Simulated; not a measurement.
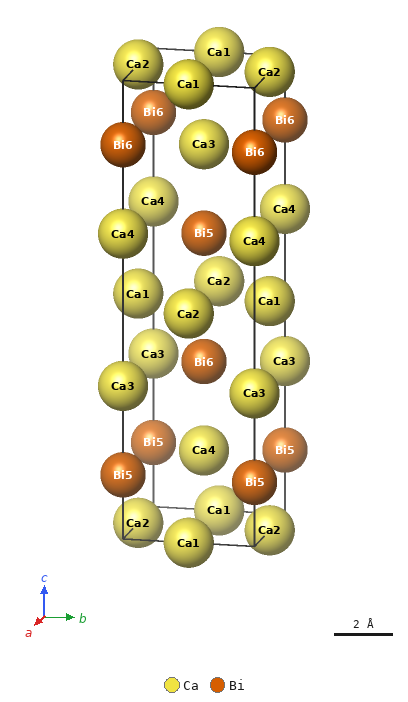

Fig. 1: The input geometry (spheres-only view of the cell 2 times as large as that of the calculation, set on its symmetry axes, seen slightly off an axis; atoms are numbered from 1 in the order of the input). An atom can appear more than once, as a periodic image.

## Ca₂Bi: single-point calculation

System: Ca₂Bi (I4/mmm, 6 atoms in the cell).
Method: DFT r2SCAN, scalar-relativistic, plane waves, PAW, no spin polarisation.

The structure derives from an entry of the Crystallography Open Database. It belongs to a series of runs on one base structure; here: the database's cell and atoms. Figures and captions count atoms from 1; the log counts them from 0 in places.

Output
```
basis.fft_grid_basis auto: the FFT boxes are laid along the combinations [[1, 0, 1], [0, 1, 1], [0, 0, 1]] of the cell's own vectors, 4.720, 4.720 and 8.918 Å long. The dense box has 36×36×72 points. Along the cell's own vectors, as sized, it would have 72×72×72, 4.00 times as many. Of the 16 symmetry operations that the crystal satisfies within crystal.symmetry.tolerance (time reversal apart; of a slab, those that keep its plane) the dense box along the cell's own vectors carries 16, and the one as laid loses 12 of those. basis.fft_grid_basis: typed keeps the cell's own vectors: state it where this run's energies or levels are differenced outside the engine with another run's, or held beside a run that keeps those vectors.
Engine: dft, x86_64-unknown-linux-gnu
Pseudopotentials: kind: paw
Pseudopotential: Ca, paw, valence charge 10, recommended cutoff 500 eV (meta_gga), Ca.paw
Pseudopotential: Bi, paw, valence charge 15, recommended cutoff 500 eV (meta_gga), Bi.paw
Functional definition: r2SCAN
  parameter k0 = 0.174
  parameter k1 = 0.065
  parameter a1 = 4.9479
  exchange = r2scan_x(k0 = k0, k1 = k1, a1 = a1)
  correlation = r2scan_c
Crystal: 6 atoms, lattice volume = 184.242 Å³
Basis set: ecut = 500 eV, 4711 PW (Γ), FFT grids on a1+a3, a2+a3, a3, exchange–correlation on 144×144×288 points (64 copies of the dense FFT grid, shifted against one another)
Bands: 42, of which v1, the nominal top of the filled ones, is band 35 counted from 1 (34 counted from 0)
Symmetry: 16 space group operations
Space group: I4/mmm (ITA 139), of the structure as read, at distance tolerance 5.7e-5 Å
k-points: 102 of 1000
Non-local potential: Ca, projectors of the file, l = 0: 3, l = 1: 2, l = 2: 2
Non-local potential: Bi, projectors of the file, l = 0: 2, l = 1: 2, l = 2: 2, l = 3: 2
PAW form: soft (Blöchl's): semilocal exchange-correlation on the pseudo side does not see the compensation charge
PAW frozen core: Ca, regenerated for the run's functional (the file was generated under x = pbe(κ = 0.804, μ = 0.2195149727645171), c = pbe(β = 0.06672455060314922))
PAW frozen core: Bi, regenerated for the run's functional (the file was generated under x = pbe(κ = 0.804, μ = 0.2195149727645171), c = pbe(β = 0.06672455060314922))
PAW one-centre angular grid: Ca, 302 points (default); XC on 160 Gauss nodes
PAW one-centre angular grid: Bi, 590 points (default); XC on 160 Gauss nodes
Initial density: superposition of atomic densities (neutral atoms: chi_scale 0, normalization atom), corrected by the library's trained network
Initial wavefunctions: pseudopotential atomic-orbital guess
Functional: x = r2scan, c = r2scan; τ floored in thin density (d = 2e-4 eV/Å³)
SCF iter   1: F=—  HF=-32114.007408 eV  |F-HF|=—  |Δ(HF+E_count)|=         —  Δρ=5.55e-3  dr2=1.03e-1  dr2_τ=1.78e-2  ethr=1.77e-3  ⟨swp⟩=12.6  Hψ=22659  notcnv=0
preconditioner: auto → Resta (q_TF=auto, 2.322 Å⁻¹)  ε∞=4.6  [insulator: Δε(μ)=0.152 eV  Ē_g=6.132 eV  σ=0.010 eV  W_gap=1.00  n_scr=42 (ndim 8)  ℏωp=11.6 eV  f_vac=0.000  D(μ)=0.00/eV (n_scr^D=0)  ε∞_Penn≈4.6]
SCF iter   2: F=—  HF=-32114.205167 eV  |F-HF|=—  |Δ(HF+E_count)|=   1.98e-1  Δρ=2.96e-3  dr2=2.96e-2  dr2_τ=4.74e-4  ethr=1.47e-4  ⟨swp⟩=3.1  Hψ=9316  notcnv=0  defer=240
SCF iter   3: F=—  HF=-32114.201155 eV  |F-HF|=—  |Δ(HF+E_count)|=   4.01e-3  Δρ=6.80e-4  dr2=1.09e-3  dr2_τ=1.40e-4  ethr=4.23e-5  ⟨swp⟩=3.2  Hψ=8505  notcnv=0  defer=240
SCF iter   4: F=—  HF=-32114.201658 eV  |F-HF|=—  |Δ(HF+E_count)|=   5.04e-4  Δρ=2.30e-4  dr2=1.71e-4  dr2_τ=8.54e-6  ethr=1.56e-6  ⟨swp⟩=2.9  Hψ=8537  notcnv=0  defer=240
SCF iter   5: F=—  HF=-32114.201704 eV  |F-HF|=—  |Δ(HF+E_count)|=   4.62e-5  Δρ=7.40e-5  dr2=1.53e-5  dr2_τ=5.87e-7  ethr=2.44e-7  ⟨swp⟩=2.0  Hψ=4758  notcnv=0  defer=240
SCF iter   6: F=—  HF=-32114.201850 eV  |F-HF|=—  |Δ(HF+E_count)|=   1.46e-4  Δρ=1.51e-5  dr2=5.76e-7  dr2_τ=2.82e-8  ethr=2.18e-8  ⟨swp⟩=2.0  Hψ=7430  notcnv=0  defer=240
SCF iter   7: F=—  HF=-32114.201850 eV  |F-HF|=—  |Δ(HF+E_count)|=   3.77e-7  Δρ=6.49e-6  dr2=1.19e-7  dr2_τ=2.79e-9  ethr=1.43e-10  ⟨swp⟩=13.9  Hψ=22014  notcnv=0
SCF iter   8: F=-32114.201850 eV  HF=-32114.201850 eV  |F-HF|=4.91e-10  |Δ(HF+E_count)|=   8.46e-8  Δρ=1.26e-6  dr2=4.81e-9  dr2_τ=1.99e-10  ethr=1.43e-10  ⟨swp⟩=5.0  Hψ=13486  notcnv=0
SCF 1 converged in 8 iterations: F = -32114.201850 eV  dr2 = 4.81e-9
  greatest PAW one-centre occupation: 0.995 electrons in one spin orbital (limit 2), on the Ca atom at site 1 (counted from 0), in its partial waves of l = 0
```

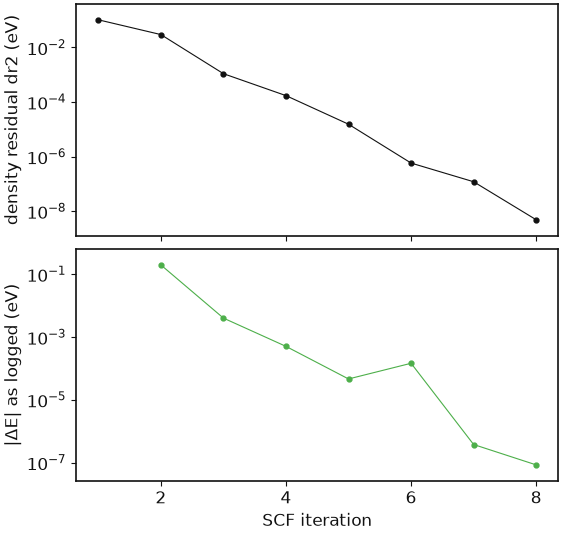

Fig. 2: Convergence of the self-consistent field: density residual dr2 and size of the energy change against the SCF iteration. The residual falls at every step.

```
SCF converged after 8 iterations
Free energy (F): -32114.201850 eV
Harris-Foulkes:  -32114.201850 eV  (|F-HF|=4.91e-10)
Internal energy: -32114.201850 eV  (E = F + TS)
E sigma→0 (E₀):  -32114.201850 eV
Fermi energy:    8.780603 eV
--- Per-component energies (eV) ---
  E_band       = -819.929340
  E_kinetic    = 1722.041545
  E_local      = -6122.865855  (includes V_loc(G=0)·N_el)
  E_nonlocal   = 1369.787048
  E_hartree    = 2035.103957
  E_xc         = -828.066001
  E_vxc        = -1087.274276  (∫ρ·V_xc dr)
  E_paw        = -24835.215061  (= ΣΔE_a)
  E_vpaw       = -839.654125  (= ΣTr[D̂ρ^β])
  E_aug_tail   = -0.000552  (compensation charges beyond the density's cutoff)
  E_vtau       = 67.830583  (kinetic-family band-sum trace: ∫τ·v_τ [+ j·A + Jᵃ·Aᵃ] dr)
  E_ewald      = -5455.855365
  E_core_change = 0.868433  (= ΣΔE_core)
  E_smearing   = -0.000000  (= −TS)
  E_closure    = -0.000000  (closes the sum)
  Σ components = -32114.201850   (vs F -32114.201850, Δ=0.00e0)
--- Forces (eV/Å), atoms counted from 1 ---
  atom   1  Ca     0.00000000     0.00000000     0.00000000
  atom   2  Ca     0.00000000    -0.00000000     0.00000000
  atom   3  Ca     0.00000000    -0.00000000    -0.52944483
  atom   4  Ca     0.00000000    -0.00000000     0.52944483
  atom   5  Bi     0.00000000    -0.00000000    -0.16123645
  atom   6  Bi     0.00000000    -0.00000000     0.16123645
  max |Σ_I F_I| component: 1.11e-16 eV/Å
--- Stress (GPa, compression-positive) ---
        2.909858      -0.000000       0.000000
       -0.000000       2.909858       0.000000
        0.000000       0.000000       2.985107
  P = ⅓ Tr σ = 2.9349 GPa (29.349 kbar)
--- Band table (eV; the first three rows and the last of 102) ---
  k-point 0: bands = ["-34.6385", "-34.6358", "-34.3029", "-34.2357", "-14.7879", "-14.7860", "-14.7828", "-14.7828", "-14.7770", "-14.7770", "-14.6120", "-14.6120", "-14.4659", "-14.4270", "-14.2897", "-14.2897", "-13.9407", "-13.9395", "-13.9337", "-13.9307", "-13.9307", "-13.9272", "-13.9260", "-13.8970", "-13.8947", "-13.8947", "-2.5307", "-2.0355", "4.8274", "7.2566", "7.2589", "7.2589", "7.5471", "7.8623", "7.8623", "9.8030", "9.9998", "10.0456", "10.2261", "10.5726", "10.5726", "10.9376"]
  k-point 1: bands = ["-34.6383", "-34.6358", "-34.2996", "-34.2389", "-14.7967", "-14.7930", "-14.7853", "-14.7821", "-14.7779", "-14.7760", "-14.6151", "-14.5835", "-14.4649", "-14.4307", "-14.3222", "-14.2853", "-13.9371", "-13.9356", "-13.9302", "-13.9299", "-13.9260", "-13.9260", "-13.9252", "-13.8966", "-13.8958", "-13.8958", "-2.4628", "-2.0086", "4.9505", "6.7712", "6.8921", "7.0533", "7.4777", "7.5169", "8.0583", "9.9676", "10.1162", "10.2964", "10.4775", "10.4824", "10.7664", "11.2086"]
  k-point 2: bands = ["-34.6377", "-34.6359", "-34.2912", "-34.2472", "-14.8083", "-14.8074", "-14.7915", "-14.7867", "-14.7755", "-14.7751", "-14.6256", "-14.5064", "-14.4631", "-14.4405", "-14.4041", "-14.2728", "-13.9358", "-13.9323", "-13.9269", "-13.9242", "-13.9199", "-13.9197", "-13.9162", "-13.9015", "-13.8981", "-13.8937", "-2.2904", "-1.9516", "5.2921", "6.0737", "6.3694", "6.6520", "6.8267", "7.3796", "8.2633", "10.1609", "10.1712", "10.2952", "10.4015", "11.1853", "11.3352", "11.6734"]
  k-point 101: bands = ["-34.6380", "-34.6363", "-34.3029", "-34.2357", "-14.8086", "-14.7892", "-14.7892", "-14.7683", "-14.7683", "-14.7587", "-14.6152", "-14.6152", "-14.4741", "-14.4270", "-14.2891", "-14.2891", "-13.9406", "-13.9397", "-13.9394", "-13.9306", "-13.9306", "-13.9280", "-13.9190", "-13.8962", "-13.8946", "-13.8946", "-2.2995", "-2.2922", "5.3169", "6.3358", "7.4224", "7.4224", "7.6183", "7.6183", "7.7073", "9.3895", "10.2537", "10.3290", "10.5726", "10.7056", "11.0222", "11.0222"]
--- Löwdin populations: 6 sites ---
  site symbol       q [e]
     0     Ca      8.7758
     1     Ca      8.7758
     2     Ca      8.5276
     3     Ca      8.5276
     4     Bi     16.8851
     5     Bi     16.8851
  spilling = 0.023186 (of n_electrons = 70.000000)
```

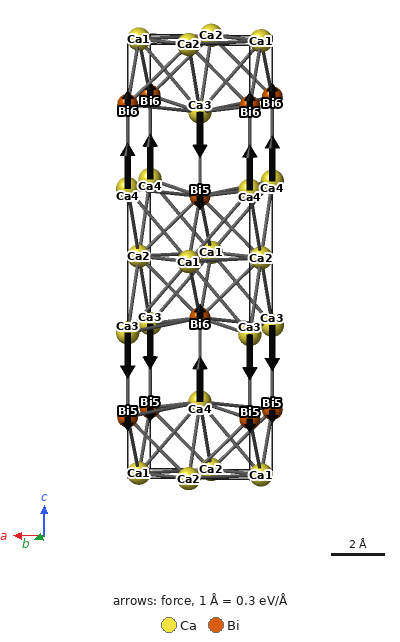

Fig. 3: Forces on the atoms as black arrows (ball-and-stick view of the cell 2 times as large as that of the calculation, set on its symmetry axes, seen at an oblique angle; atoms are numbered from 1 in the order of the input). The largest act on Ca3, Ca4 (0.53 eV/Å); Bi5, Bi6 (0.16 eV/Å). The geometry is not a stationary point of this energy.

The run was set up as follows.

Input file
```yaml
crystal:
  lattice:
    - [-2.36, 2.36, 8.27]
    - [2.36, -2.36, 8.27]
    - [2.36, 2.36, -8.27]
  atoms:
    - { symbol: Ca, position: [0.5, 0.0, 0.5] }
    - { symbol: Ca, position: [0.0, 0.5, 0.5] }
    - { symbol: Ca, position: [0.334, 0.334, 0.0] }
    - { symbol: Ca, position: [0.666, 0.666, 0.0] }
    - { symbol: Bi, position: [0.14, 0.14, 0.0] }
    - { symbol: Bi, position: [0.86, 0.86, 0.0] }
basis:
  ecutwfc: 500
kpoints:
  mp_grid: { grid: [10, 10, 10] }
hamiltonian:
  xc: r2scan
scf:
  occupations: { method: gaussian, width: 0.01 }
output:
  forces: true
  stress: true
  eigenvalues: true
  populations: true
```

Launch command:
```bash
dft run input.yaml --threads 1 --pin off --max-ram 2560MiB --backend cpu --events-out ev --progress --plain --runs-dir out
```

Key numbers

| quantity | value |
| --- | --- |
| outcome | converged |
| space group (tolerance 0.01 Å) | I4/mmm (139) |
| electrons treated | 70 |
| free energy | −32114.2019 eV |
| Fermi energy | 8.781 eV |
| gap on the k-point mesh | 0.19 eV |
| pressure | 2.93 GPa |
| largest force (length of the vector) | 0.529 eV/Å |
| hardware | 1 thread of Intel Xeon (Sapphire Rapids), 16 GiB of memory available, shared host |
| wall time | 67 s |
| peak memory | 1.2 GiB |

Notes

Spin–orbit coupling is left out, which matters for Bi.
